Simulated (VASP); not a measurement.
# Electronic density of states of CeO₂

CeO₂, cubic, space group Fm3̄m (No. 225), with a = 5.501 Å. A PBE+U calculation by VASP (9 × 9 × 9 k-points). An effective U acts on Ce f (5 eV). The curves are smoothed (Gaussian, σ = 0.1 eV). Projections count the spheres around the atoms, so they don't add up to the total; percentages are shares of the projected part. Zero is the top of the valence band.

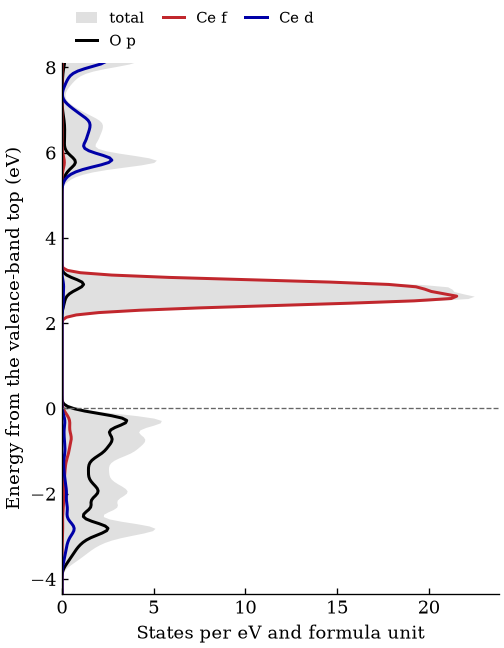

## Exercises

1. What are the highest filled states made of?
2. What are the lowest empty states made of?
3. Where in the plot is the highest peak of filled states, and what makes it?

## Answers

1. Mainly O p (83 %) with Ce f (13 %), counted over the uppermost 1 eV.
2. Nearly all Ce f (96 %), counted over 1.5 eV from the edge.
3. Near −0.3 eV; mainly O p (85 %) with Ce f (11 %).

The run has no spin–orbit coupling, which matters for Ce. The cell's volume is 5 % above the measured one.

Cost of the run (VASP, SCF and DOS, PBE+U, spin-polarised, CeO2, 3 atoms, k-mesh 9×9×9, cutoff 520 eV): 1.8 min of wall time on 2 MPI ranks of AMD EPYC 7R43 (Zen 3), shared host.
